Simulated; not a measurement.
# C₄H₆Cl₂Si: single points with varied inputs, part 2 of 2

Gaussian basis; the settings change from run to run.

## Step 8: RPBE/def2-mTZVPP

This run has charge +1, multiplicity 2, D4 dispersion, the search for lower states set to off.

Input file in.yaml:

```yaml
crystal:
  periodic: [false, false, false]
  atoms:
    - {symbol: C, position_ang: [0.702457, -0.094714, 1.869407]}
    - {symbol: C, position_ang: [0.160175, 0.942367, 1.237536]}
    - {symbol: Si, position_ang: [0.045160, 1.068306, -0.602546]}
    - {symbol: Cl, position_ang: [-1.509636, 2.335313, -1.047983]}
    - {symbol: Cl, position_ang: [1.751761, 1.930755, -1.355183]}
    - {symbol: C, position_ang: [-0.195722, -0.544106, -1.470317]}
    - {symbol: C, position_ang: [-0.742990, -1.614064, -0.900797]}
    - {symbol: H, position_ang: [1.104938, -0.949210, 1.333597]}
    - {symbol: H, position_ang: [0.774333, -0.131834, 2.952530]}
    - {symbol: H, position_ang: [-0.222053, 1.775448, 1.823731]}
    - {symbol: H, position_ang: [0.115310, -0.602731, -2.511513]}
    - {symbol: H, position_ang: [-1.075941, -1.608151, 0.132587]}
    - {symbol: H, position_ang: [-0.887391, -2.542079, -1.446351]}
basis:
  gaussian: {orbitals: def2-mTZVPP}
total_charge: 1
magnetization: {spin_polarized: true, initial_magnetization: 1}
hamiltonian: {xc: {name: RPBE}, dispersion: d4}
scf: {lower_state_search: off}
output: {forces: true}
```

Command:

```sh
dft run in.yaml --threads 4 --pin off --events-out ev --progress --plain --max-ram 11315MiB
```

Output:

```text
Functional definition: RPBE
  name "RPBE"
  cite "Hammer, Hansen & Nørskov, Phys. Rev. B 59, 7413 (1999) doi:10.1103/PhysRevB.59.7413"
  cite "Perdew, Burke & Ernzerhof, Phys. Rev. Lett. 77, 3865 (1996) doi:10.1103/PhysRevLett.77.3865"
  parameter kappa = 0.804
  parameter beta = 0.06672455060314922
  exchange = rpbe_x(kappa = kappa, mu = beta*pi^2/3)
  correlation = pbe_c(beta = beta)
these checks for a lower state are left out or cut short: stability, starts, cluster_reference, orbital_swaps, neighbouring_geometries, increment
1852 factors; their error is unknown
mean field evaluation 1: about -37136.2193 eV, gradient 6.7e1 eV
mean field evaluation 2: about -37035.2615 eV, gradient 1.4e2 eV
mean field evaluation 4: about -37153.5901 eV, gradient 3.1e1 eV
mean field evaluation 8: about -37159.8398 eV, gradient 6.3e0 eV
mean field evaluation 16: about -37160.1733 eV, gradient 2.1e-1 eV
mean field evaluation 32: about -37160.1396 eV, gradient 4.4e-5 eV
mean field -37160.13956442 eV, -1365.6099409453 hartree, gradient 2.8e-6 eV, S^2 0.751498; 0 other end points of the search recorded, 0 dependent functions left out
the calculation of the forces begins
reference -37160.13960803 eV, -1365.6099425480 hartree; 39, 38 occupied and 148, 149 virtual orbitals, 1852 factors
Total energy: -37161.39359456 eV, -1365.6560257026 hartree
Atom 0 at     0.702457    -0.094714     1.869407 Å, force     0.793004    -1.393229     0.793285 eV/Å
Atom 1 at     0.160175     0.942367     1.237536 Å, force    -0.673570     1.368109    -0.660634 eV/Å
Atom 2 at     0.045160     1.068306    -0.602546 Å, force    -0.020871     0.157921    -0.101842 eV/Å
Atom 3 at    -1.509636     2.335313    -1.047983 Å, force    -0.290847     0.097911    -0.161585 eV/Å
Atom 4 at     1.751761     1.930755    -1.355183 Å, force     0.314414     0.158907     0.023490 eV/Å
Atom 5 at    -0.195722    -0.544106    -1.470317 Å, force     0.702526     1.333365    -0.878799 eV/Å
Atom 6 at    -0.742990    -1.614064    -0.900797 Å, force    -0.811314    -1.431502     0.800840 eV/Å
Atom 7 at     1.104938    -0.949210     1.333597 Å, force     0.335042    -0.200930    -0.107739 eV/Å
Atom 8 at     0.774333    -0.131834     2.952530 Å, force    -0.143221    -0.133513     0.323468 eV/Å
Atom 9 at    -0.222053     1.775448     1.823731 Å, force     0.025708     0.340546     0.133846 eV/Å
Atom 10 at     0.115310    -0.602731    -2.511513 Å, force    -0.027173     0.056737    -0.346682 eV/Å
Atom 11 at    -1.075941    -1.608151     0.132587 Å, force    -0.323068    -0.006369     0.250117 eV/Å
Atom 12 at    -0.887391    -2.542079    -1.446351 Å, force     0.119370    -0.347954    -0.067765 eV/Å
Dipole moment:    -0.049284    -0.862292     0.479516 e Å
Checks for a lower state left out: stability, starts, cluster_reference, orbital_swaps, neighbouring_geometries, increment
```

It took 2.8 s on 4 threads of Arm Neoverse V2, shared host.

Largest force 1.830 eV/Å, ⟨S²⟩ 0.751.

## Step 9: SPW92/x2c-TZVPPall

This run has finite nuclei.

Edit in.yaml of step 8 so:

```diff
@@ -17,7 +17,4 @@
 basis:
-  gaussian: {orbitals: def2-mTZVPP}
-total_charge: 1
-magnetization: {spin_polarized: true, initial_magnetization: 1}
-hamiltonian: {xc: {name: RPBE}, dispersion: d4}
-scf: {lower_state_search: off}
+  gaussian: {orbitals: x2c-TZVPPall, nuclear_model: gaussian}
+hamiltonian: {xc: {name: SPW92}}
 output: {forces: true}
```

The command is unchanged.

Output:

```text
Functional definition: SPW92
  name "SPW92"
  cite "Dirac, Proc. Camb. Phil. Soc. 26, 376 (1930) doi:10.1017/S0305004100016108"
  cite "Slater, Phys. Rev. 81, 385 (1951) doi:10.1103/PhysRev.81.385"
  cite "Perdew & Wang, Phys. Rev. B 45, 13244 (1992) doi:10.1103/PhysRevB.45.13244"
  exchange = slater_x
  correlation = pw_c
1970 factors; their error is unknown
mean field evaluation 1: about -37096.4062 eV, gradient 8.8e1 eV
mean field evaluation 2: about -37051.5060 eV, gradient 1.5e2 eV
mean field evaluation 4: about -37114.6590 eV, gradient 1.8e1 eV
mean field evaluation 8: about -37115.4921 eV, gradient 1.3e-1 eV
mean field evaluation 16: about -37115.4519 eV, gradient 1.0e-3 eV
mean field -37115.45186275 eV, -1363.9676981992 hartree, gradient 2.2e-5 eV, S^2 0.000000; 0 other end points of the search recorded, 0 dependent functions left out
the calculation of the forces begins
reference -37115.45190499 eV, -1363.9676997517 hartree; 39, 39 occupied and 295, 295 virtual orbitals, 1970 factors
Total energy: -37115.45190499 eV, -1363.9676997517 hartree
Relativity: scalar
Atom 0 at     0.702457    -0.094714     1.869407 Å, force    -0.139499     0.197744    -0.159346 eV/Å
Atom 1 at     0.160175     0.942367     1.237536 Å, force     0.089649    -0.191851    -0.349090 eV/Å
Atom 2 at     0.045160     1.068306    -0.602546 Å, force    -0.007634    -0.089093     0.051400 eV/Å
Atom 3 at    -1.509636     2.335313    -1.047983 Å, force     0.089163    -0.072888     0.025846 eV/Å
Atom 4 at     1.751761     1.930755    -1.355183 Å, force    -0.098016    -0.050131     0.042007 eV/Å
Atom 5 at    -0.195722    -0.544106    -1.470317 Å, force    -0.055319     0.193282     0.352841 eV/Å
Atom 6 at    -0.742990    -1.614064    -0.900797 Å, force     0.138911     0.236394    -0.097219 eV/Å
Atom 7 at     1.104938    -0.949210     1.333597 Å, force     0.114155    -0.278398    -0.213210 eV/Å
Atom 8 at     0.774333    -0.131834     2.952530 Å, force     0.014826     0.002233     0.324047 eV/Å
Atom 9 at    -0.222053     1.775448     1.823731 Å, force    -0.128568     0.271735     0.150250 eV/Å
Atom 10 at     0.115310    -0.602731    -2.511513 Å, force     0.108499     0.014035    -0.316375 eV/Å
Atom 11 at    -1.075941    -1.608151     0.132587 Å, force    -0.088829     0.036695     0.363320 eV/Å
Atom 12 at    -0.887391    -2.542079    -1.446351 Å, force    -0.037336    -0.269756    -0.174472 eV/Å
Dipole moment:    -0.026879    -0.471516     0.267668 e Å
```

It took 3.1 s on 4 threads of Arm Neoverse V2, shared host.

Largest force 0.408 eV/Å, dipole 2.61 D.

## Step 10: PBE/cc-pVTZ-DK

Set apart from the defaults: D3(BJ) with three-body dispersion, relativity set to none.

Edit in.yaml of step 9 so:

```diff
@@ -17,4 +17,4 @@
 basis:
-  gaussian: {orbitals: x2c-TZVPPall, nuclear_model: gaussian}
-hamiltonian: {xc: {name: SPW92}}
+  gaussian: {orbitals: cc-pVTZ-DK}
+hamiltonian: {xc: {name: PBE}, dispersion: d3bjatm, pseudopotentials: {relativity: none}}
 output: {forces: true}
```

The command is unchanged.

Output:

```text
Functional definition: PBE
  name "PBE"
  cite "Perdew, Burke & Ernzerhof, Phys. Rev. Lett. 77, 3865 (1996) doi:10.1103/PhysRevLett.77.3865"
  parent pbe
  parameter kappa = 0.804
  parameter beta = 0.06672455060314922
  exchange = pbe_x(kappa = kappa, mu = beta*pi^2/3)
  correlation = pbe_c(beta = beta)
1845 factors; their error is unknown
mean field evaluation 1: about -37113.1158 eV, gradient 8.1e1 eV
mean field evaluation 2: about -37082.5872 eV, gradient 1.3e2 eV
mean field evaluation 4: about -37128.5632 eV, gradient 1.5e1 eV
mean field evaluation 8: about -37129.1384 eV, gradient 7.9e-2 eV
mean field evaluation 16: about -37129.0728 eV, gradient 6.5e-4 eV
mean field -37129.07284690 eV, -1364.4682601340 hartree, gradient 5.3e-5 eV, S^2 0.000000; 0 other end points of the search recorded, 0 dependent functions left out
the calculation of the forces begins
reference -37129.07289242 eV, -1364.4682618070 hartree; 39, 39 occupied and 267, 267 virtual orbitals, 1845 factors
WARN: the results are in doubt because the basis set is contracted for relativity, which is off
Total energy: -37129.49906406 eV, -1364.4839233258 hartree
Atom 0 at     0.702457    -0.094714     1.869407 Å, force     0.129266    -0.259941     0.164935 eV/Å
Atom 1 at     0.160175     0.942367     1.237536 Å, force    -0.117771     0.243974    -0.063023 eV/Å
Atom 2 at     0.045160     1.068306    -0.602546 Å, force    -0.016321    -0.172721     0.100802 eV/Å
Atom 3 at    -1.509636     2.335313    -1.047983 Å, force    -0.396872     0.307731    -0.112199 eV/Å
Atom 4 at     1.751761     1.930755    -1.355183 Å, force     0.433764     0.210848    -0.180258 eV/Å
Atom 5 at    -0.195722    -0.544106    -1.470317 Å, force     0.115417     0.177442    -0.179295 eV/Å
Atom 6 at    -0.742990    -1.614064    -0.900797 Å, force    -0.132792    -0.273582     0.136770 eV/Å
Atom 7 at     1.104938    -0.949210     1.333597 Å, force     0.088274    -0.185870    -0.104561 eV/Å
Atom 8 at     0.774333    -0.131834     2.952530 Å, force     0.020506    -0.020608     0.233905 eV/Å
Atom 9 at    -0.222053     1.775448     1.823731 Å, force    -0.084270     0.183513     0.107618 eV/Å
Atom 10 at     0.115310    -0.602731    -2.511513 Å, force     0.070886     0.004669    -0.217385 eV/Å
Atom 11 at    -1.075941    -1.608151     0.132587 Å, force    -0.074042    -0.009282     0.219624 eV/Å
Atom 12 at    -0.887391    -2.542079    -1.446351 Å, force    -0.036046    -0.206172    -0.106933 eV/Å
Dipole moment:    -0.027501    -0.481716     0.273743 e Å
In doubt: the basis set is contracted for relativity, which is off
```

It took 3.4 s on 4 threads of Arm Neoverse V2, shared host.

Largest force 0.515 eV/Å, dipole 2.66 D. The log holds a warning on this run.

## Step 11: The runs in one table

| level | charge | multiplicity | geometry | functions | energy (eV) | time |
| --- | --- | --- | --- | --- | --- | --- |
| HF/6-31G* | 0 | 1 | relaxed | 129 | -37086.988 | 1.3 s |
| HSE06/6-31G* | 0 | 1 | relaxed | 129 | -37151.951 | 2.4 s |
| SPW92/cc-pVTZ-DK | 0 | 1 | shaken | 306 | -37115.224 | 2.8 s |
| SPW92/def2-TZVPP | -1 | 2 | relaxed | 334 | -37021.065 | 8 s |
| revPBE/STO-3G | 0 | 1 | relaxed | 53 | -36748.705 | 0.8 s |
| B3LYP5/6-31G | 0 | 1 | relaxed | 87 | -37159.047 | 1.6 s |
| RPBE/def2-mTZVPP | 1 | 2 | relaxed | 187 | -37161.394 | 2.8 s |
| SPW92/x2c-TZVPPall | 0 | 1 | relaxed | 334 | -37115.452 | 3.1 s |
| PBE/cc-pVTZ-DK | 0 | 1 | relaxed | 306 | -37129.499 | 3.4 s |

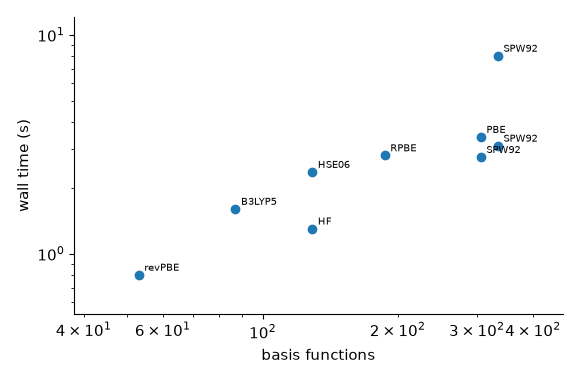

Wall time against the number of basis functions (shared host).

## Step 12: Summary of results

This closing draws on all 2 parts.

| quantity | value |
| --- | --- |
| runs | 9 |
| quickest | revPBE/STO-3G, 0.8 s |
| slowest | SPW92/def2-TZVPP, 8 s |
| spread of total energies, same state and geometry | 410.3 eV |
| dipole, same state and geometry | 2.61 to 4.11 D |

**Reading.** SPW92/def2-TZVPP took 10 times as long as revPBE/STO-3G. The jobs differ in tasks and options as well as level. The totals spread over 410 eV; they can't be compared across methods or bases. Some of these runs are scalar-relativistic and others not, which shifts the totals of all-electron atoms past neon by several eV an atom and more; core potentials, where a basis has them, take the core out of the total altogether. At the PBE0-D4/def2-TZVP geometry and in the same state, the sound runs without point charges leave forces up to 2.61 eV/Å (B3LYP5/6-31G), against 3.0 eV/Å where the atoms were moved. At that geometry and state the dipole changes by 58 % between the lowest and highest value.
